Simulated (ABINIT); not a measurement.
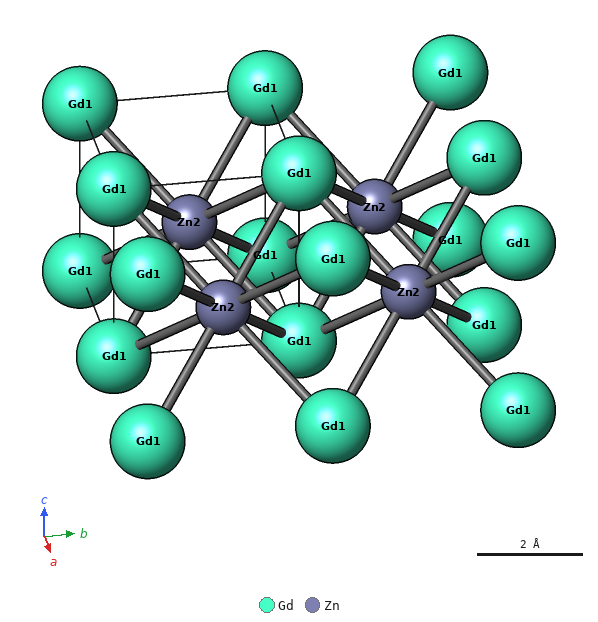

The structure (ball-and-stick view of the cell of the calculation, repeated 2 × 2 × 1, seen at an oblique angle; atoms are numbered from 1 in the order of the input). An atom can appear more than once, as a periodic image. Near neighbours in the periodic cell (some may lie outside the picture): Gd has 8 Zn at 3.13 Å; Zn has 8 Gd at 3.13 Å.

## Phonon calculation, with input and output: GdZn (part 1 of 3)

GdZn (Pm-3m, 2 atoms in the cell), computed with Kohn-Sham DFT of a periodic cell, LDA, JTH PAW LDA v2.0, spin-polarised (ABINIT 10.8.3).

The structure derives from an entry of the Crystallography Open Database.

Output
```
.Version 10.8.3 of ABINIT
 DATASET    1 : space group Pm -3 m (#221); Bravais cP (primitive cubic)
================================================================================
 Values of the parameters that define the memory need for DATASET  1.
     intxc =       0    ionmov =       0      iscf =      17    lmnmax =      32
     lnmax =       8     mgfft =      27  mpssoang =       4    mqgrid =    3001
     natom =       2  nloc_mem =       2    nspden =       2   nspinor =       1
    nsppol =       2      nsym =      48    n1xccc =       1    ntypat =       2
    occopt =       3   xclevel =       1
       mpw =         992          nfft =       19683          nkpt =          35
 PAW method is used; the additional fine FFT grid is defined by:
   mgfftf=        36    nfftf =     46656
================================================================================
================================================================================

 DATASET    2 : space group Pm -3 m (#221); Bravais cP (primitive cubic)
================================================================================
 Values of the parameters that define the memory need for DATASET  2 (RF).
     intxc =       0      iscf =       7    lmnmax =      32     lnmax =       8
     mgfft =      27  mpssoang =       4    mqgrid =    3001     natom =       2
  nloc_mem =       2    nspden =       2   nspinor =       1    nsppol =       2
      nsym =      48    n1xccc =       1    ntypat =       2    occopt =       3
   xclevel =       1
      nfft =       19683          nkpt =         260
================================================================================
================================================================================

--------------------------------------------------------------------------------
------------- Echo of variables that govern the present computation ------------
--------------------------------------------------------------------------------
 -outvars: echo values of preprocessed input variables --------
            acell      6.8370291189E+00  6.8370291189E+00  6.8370291189E+00 Bohr
              amu      1.57250000E+02  6.53900000E+01
             ecut      1.60000000E+01 Hartree
           getwfk1          0
           getwfk2          1
             iscf1         17
             iscf2          7
                       outvar_i_n : Printing only first  50 k-points.
              ixc           7
           jdtset        1    2
                       outvar_i_n : Printing only first  50 k-points.
           kptopt1          1
           kptopt2          2
         kptrlatt        8    0    0      0    8    0      0    0    8
          kptrlen      5.46962330E+01
            natom           2
            nband1         28
            nband2         28
           nbdbuf1          4
           nbdbuf2          2
           ndtset           2
            ngfft          27      27      27
          ngfftdg          36      36      36
             nkpt1         35
             nkpt2        260
            nline1          6
            nline2          4
             nqpt1          0
             nqpt2          1
           nspden           2
           nsppol           2
            nstep          80
             nsym          48
           ntypat           2
                       prtocc : prtvol=0, do not print more k-points.
                       1.000000  1.000000  1.000000  1.000000  1.000000  1.000000
                       1.000000  1.000000  1.000000  1.000000  1.000000  1.000000
                       1.000000  1.000000  1.000000  0.000000  0.000000  0.000000
                       0.000000  0.000000  0.000000  0.000000  0.000000  0.000000
                       0.000000  0.000000  0.000000  0.000000
                       1.000000  1.000000  1.000000  1.000000  1.000000  1.000000
                       1.000000  1.000000  1.000000  1.000000  1.000000  1.000000
                       1.000000  1.000000  1.000000  0.000000  0.000000  0.000000
                       0.000000  0.000000  0.000000  0.000000  0.000000  0.000000
                       0.000000  0.000000  0.000000  0.000000
                       1.000000  1.000000  1.000000  1.000000  1.000000  1.000000
                       1.000000  1.000000  1.000000  1.000000  1.000000  1.000000
                       1.000000  1.000000  1.000000  0.000000  0.000000  0.000000
                       0.000000  0.000000  0.000000  0.000000  0.000000  0.000000
                       0.000000  0.000000  0.000000  0.000000
                       1.000000  1.000000  1.000000  1.000000  1.000000  1.000000
                       1.000000  1.000000  1.000000  1.000000  1.000000  1.000000
                       1.000000  1.000000  1.000000  0.000000  0.000000  0.000000
                       0.000000  0.000000  0.000000  0.000000  0.000000  0.000000
                       0.000000  0.000000  0.000000  0.000000
                       1.000000  1.000000  1.000000  1.000000  1.000000  1.000000
                       1.000000  1.000000  1.000000  1.000000  1.000000  1.000000
                       1.000000  1.000000  1.000000  0.000000  0.000000  0.000000
                       0.000000  0.000000  0.000000  0.000000  0.000000  0.000000
                       0.000000  0.000000  0.000000  0.000000
                       1.000000  1.000000  1.000000  1.000000  1.000000  1.000000
                       1.000000  1.000000  1.000000  1.000000  1.000000  1.000000
                       1.000000  1.000000  1.000000  0.000000  0.000000  0.000000
                       0.000000  0.000000  0.000000  0.000000  0.000000  0.000000
                       0.000000  0.000000  0.000000  0.000000
                       1.000000  1.000000  1.000000  1.000000  1.000000  1.000000
                       1.000000  1.000000  1.000000  1.000000  1.000000  1.000000
                       1.000000  1.000000  1.000000  0.000000  0.000000  0.000000
                       0.000000  0.000000  0.000000  0.000000  0.000000  0.000000
                       0.000000  0.000000  0.000000  0.000000
                       1.000000  1.000000  1.000000  1.000000  1.000000  1.000000
                       1.000000  1.000000  1.000000  1.000000  1.000000  1.000000
                       1.000000  1.000000  1.000000  0.000000  0.000000  0.000000
                       0.000000  0.000000  0.000000  0.000000  0.000000  0.000000
                       0.000000  0.000000  0.000000  0.000000
                       1.000000  1.000000  1.000000  1.000000  1.000000  1.000000
                       1.000000  1.000000  1.000000  1.000000  1.000000  1.000000
                       1.000000  1.000000  1.000000  0.000000  0.000000  0.000000
                       0.000000  0.000000  0.000000  0.000000  0.000000  0.000000
                       0.000000  0.000000  0.000000  0.000000
                       1.000000  1.000000  1.000000  1.000000  1.000000  1.000000
                       1.000000  1.000000  1.000000  1.000000  1.000000  1.000000
                       1.000000  1.000000  1.000000  0.000000  0.000000  0.000000
                       0.000000  0.000000  0.000000  0.000000  0.000000  0.000000
                       0.000000  0.000000  0.000000  0.000000
                       1.000000  1.000000  1.000000  1.000000  1.000000  1.000000
                       1.000000  1.000000  1.000000  1.000000  1.000000  1.000000
                       1.000000  1.000000  1.000000  0.000000  0.000000  0.000000
                       0.000000  0.000000  0.000000  0.000000  0.000000  0.000000
                       0.000000  0.000000  0.000000  0.000000
                       1.000000  1.000000  1.000000  1.000000  1.000000  1.000000
                       1.000000  1.000000  1.000000  1.000000  1.000000  1.000000
                       1.000000  1.000000  1.000000  0.000000  0.000000  0.000000
                       0.000000  0.000000  0.000000  0.000000  0.000000  0.000000
                       0.000000  0.000000  0.000000  0.000000
                       1.000000  1.000000  1.000000  1.000000  1.000000  1.000000
                       1.000000  1.000000  1.000000  1.000000  1.000000  1.000000
                       1.000000  1.000000  1.000000  0.000000  0.000000  0.000000
                       0.000000  0.000000  0.000000  0.000000  0.000000  0.000000
                       0.000000  0.000000  0.000000  0.000000
                       1.000000  1.000000  1.000000  1.000000  1.000000  1.000000
                       1.000000  1.000000  1.000000  1.000000  1.000000  1.000000
                       1.000000  1.000000  1.000000  0.000000  0.000000  0.000000
                       0.000000  0.000000  0.000000  0.000000  0.000000  0.000000
                       0.000000  0.000000  0.000000  0.000000
                       1.000000  1.000000  1.000000  1.000000  1.000000  1.000000
                       1.000000  1.000000  1.000000  1.000000  1.000000  1.000000
                       1.000000  1.000000  1.000000  0.000000  0.000000  0.000000
                       0.000000  0.000000  0.000000  0.000000  0.000000  0.000000
                       0.000000  0.000000  0.000000  0.000000
                       1.000000  1.000000  1.000000  1.000000  1.000000  1.000000
                       1.000000  1.000000  1.000000  1.000000  1.000000  1.000000
                       1.000000  1.000000  1.000000  0.000000  0.000000  0.000000
                       0.000000  0.000000  0.000000  0.000000  0.000000  0.000000
                       0.000000  0.000000  0.000000  0.000000
                       1.000000  1.000000  1.000000  1.000000  1.000000  1.000000
                       1.000000  1.000000  1.000000  1.000000  1.000000  1.000000
                       1.000000  1.000000  1.000000  0.000000  0.000000  0.000000
                       0.000000  0.000000  0.000000  0.000000  0.000000  0.000000
                       0.000000  0.000000  0.000000  0.000000
                       1.000000  1.000000  1.000000  1.000000  1.000000  1.000000
                       1.000000  1.000000  1.000000  1.000000  1.000000  1.000000
                       1.000000  1.000000  1.000000  0.000000  0.000000  0.000000
                       0.000000  0.000000  0.000000  0.000000  0.000000  0.000000
                       0.000000  0.000000  0.000000  0.000000
                       1.000000  1.000000  1.000000  1.000000  1.000000  1.000000
                       1.000000  1.000000  1.000000  1.000000  1.000000  1.000000
                       1.000000  1.000000  1.000000  0.000000  0.000000  0.000000
                       0.000000  0.000000  0.000000  0.000000  0.000000  0.000000
                       0.000000  0.000000  0.000000  0.000000
                       1.000000  1.000000  1.000000  1.000000  1.000000  1.000000
                       1.000000  1.000000  1.000000  1.000000  1.000000  1.000000
                       1.000000  1.000000  1.000000  0.000000  0.000000  0.000000
                       0.000000  0.000000  0.000000  0.000000  0.000000  0.000000
                       0.000000  0.000000  0.000000  0.000000
                       1.000000  1.000000  1.000000  1.000000  1.000000  1.000000
                       1.000000  1.000000  1.000000  1.000000  1.000000  1.000000
                       1.000000  1.000000  1.000000  0.000000  0.000000  0.000000
                       0.000000  0.000000  0.000000  0.000000  0.000000  0.000000
                       0.000000  0.000000  0.000000  0.000000
                       1.000000  1.000000  1.000000  1.000000  1.000000  1.000000
                       1.000000  1.000000  1.000000  1.000000  1.000000  1.000000
                       1.000000  1.000000  1.000000  0.000000  0.000000  0.000000
                       0.000000  0.000000  0.000000  0.000000  0.000000  0.000000
                       0.000000  0.000000  0.000000  0.000000
                       1.000000  1.000000  1.000000  1.000000  1.000000  1.000000
                       1.000000  1.000000  1.000000  1.000000  1.000000  1.000000
                       1.000000  1.000000  1.000000  0.000000  0.000000  0.000000
                       0.000000  0.000000  0.000000  0.000000  0.000000  0.000000
                       0.000000  0.000000  0.000000  0.000000
                       1.000000  1.000000  1.000000  1.000000  1.000000  1.000000
                       1.000000  1.000000  1.000000  1.000000  1.000000  1.000000
                       1.000000  1.000000  1.000000  0.000000  0.000000  0.000000
                       0.000000  0.000000  0.000000  0.000000  0.000000  0.000000
                       0.000000  0.000000  0.000000  0.000000
                       1.000000  1.000000  1.000000  1.000000  1.000000  1.000000
                       1.000000  1.000000  1.000000  1.000000  1.000000  1.000000
                       1.000000  1.000000  1.000000  0.000000  0.000000  0.000000
                       0.000000  0.000000  0.000000  0.000000  0.000000  0.000000
                       0.000000  0.000000  0.000000  0.000000
                       1.000000  1.000000  1.000000  1.000000  1.000000  1.000000
                       1.000000  1.000000  1.000000  1.000000  1.000000  1.000000
                       1.000000  1.000000  1.000000  0.000000  0.000000  0.000000
                       0.000000  0.000000  0.000000  0.000000  0.000000  0.000000
                       0.000000  0.000000  0.000000  0.000000
                       1.000000  1.000000  1.000000  1.000000  1.000000  1.000000
                       1.000000  1.000000  1.000000  1.000000  1.000000  1.000000
                       1.000000  1.000000  1.000000  0.000000  0.000000  0.000000
                       0.000000  0.000000  0.000000  0.000000  0.000000  0.000000
                       0.000000  0.000000  0.000000  0.000000
                       1.000000  1.000000  1.000000  1.000000  1.000000  1.000000
                       1.000000  1.000000  1.000000  1.000000  1.000000  1.000000
                       1.000000  1.000000  1.000000  0.000000  0.000000  0.000000
                       0.000000  0.000000  0.000000  0.000000  0.000000  0.000000
                       0.000000  0.000000  0.000000  0.000000
                       1.000000  1.000000  1.000000  1.000000  1.000000  1.000000
                       1.000000  1.000000  1.000000  1.000000  1.000000  1.000000
                       1.000000  1.000000  1.000000  0.000000  0.000000  0.000000
                       0.000000  0.000000  0.000000  0.000000  0.000000  0.000000
                       0.000000  0.000000  0.000000  0.000000
                       1.000000  1.000000  1.000000  1.000000  1.000000  1.000000
                       1.000000  1.000000  1.000000  1.000000  1.000000  1.000000
                       1.000000  1.000000  1.000000  0.000000  0.000000  0.000000
                       0.000000  0.000000  0.000000  0.000000  0.000000  0.000000
                       0.000000  0.000000  0.000000  0.000000
                       1.000000  1.000000  1.000000  1.000000  1.000000  1.000000
                       1.000000  1.000000  1.000000  1.000000  1.000000  1.000000
                       1.000000  1.000000  1.000000  0.000000  0.000000  0.000000
                       0.000000  0.000000  0.000000  0.000000  0.000000  0.000000
                       0.000000  0.000000  0.000000  0.000000
                       1.000000  1.000000  1.000000  1.000000  1.000000  1.000000
                       1.000000  1.000000  1.000000  1.000000  1.000000  1.000000
                       1.000000  1.000000  1.000000  0.000000  0.000000  0.000000
                       0.000000  0.000000  0.000000  0.000000  0.000000  0.000000
                       0.000000  0.000000  0.000000  0.000000
                       1.000000  1.000000  1.000000  1.000000  1.000000  1.000000
                       1.000000  1.000000  1.000000  1.000000  1.000000  1.000000
                       1.000000  1.000000  1.000000  0.000000  0.000000  0.000000
                       0.000000  0.000000  0.000000  0.000000  0.000000  0.000000
                       0.000000  0.000000  0.000000  0.000000
                       1.000000  1.000000  1.000000  1.000000  1.000000  1.000000
                       1.000000  1.000000  1.000000  1.000000  1.000000  1.000000
                       1.000000  1.000000  1.000000  0.000000  0.000000  0.000000
                       0.000000  0.000000  0.000000  0.000000  0.000000  0.000000
                       0.000000  0.000000  0.000000  0.000000
                       1.000000  1.000000  1.000000  1.000000  1.000000  1.000000
                       1.000000  1.000000  1.000000  1.000000  1.000000  1.000000
                       1.000000  1.000000  1.000000  0.000000  0.000000  0.000000
                       0.000000  0.000000  0.000000  0.000000  0.000000  0.000000
                       0.000000  0.000000  0.000000  0.000000
                       1.000000  1.000000  1.000000  1.000000  1.000000  1.000000
                       1.000000  1.000000  1.000000  1.000000  1.000000  1.000000
                       1.000000  1.000000  1.000000  0.000000  0.000000  0.000000
                       0.000000  0.000000  0.000000  0.000000  0.000000  0.000000
                       0.000000  0.000000  0.000000  0.000000
                       1.000000  1.000000  1.000000  1.000000  1.000000  1.000000
                       1.000000  1.000000  1.000000  1.000000  1.000000  1.000000
                       1.000000  1.000000  1.000000  0.000000  0.000000  0.000000
                       0.000000  0.000000  0.000000  0.000000  0.000000  0.000000
                       0.000000  0.000000  0.000000  0.000000
                       1.000000  1.000000  1.000000  1.000000  1.000000  1.000000
                       1.000000  1.000000  1.000000  1.000000  1.000000  1.000000
                       1.000000  1.000000  1.000000  0.000000  0.000000  0.000000
                       0.000000  0.000000  0.000000  0.000000  0.000000  0.000000
                       0.000000  0.000000  0.000000  0.000000
                       1.000000  1.000000  1.000000  1.000000  1.000000  1.000000
                       1.000000  1.000000  1.000000  1.000000  1.000000  1.000000
                       1.000000  1.000000  1.000000  0.000000  0.000000  0.000000
                       0.000000  0.000000  0.000000  0.000000  0.000000  0.000000
                       0.000000  0.000000  0.000000  0.000000
```

The LDA phonon run behind this took 14 min (wall time) on one thread of AMD EPYC 7R43 (Zen 3). The host was shared, so the time is rough.
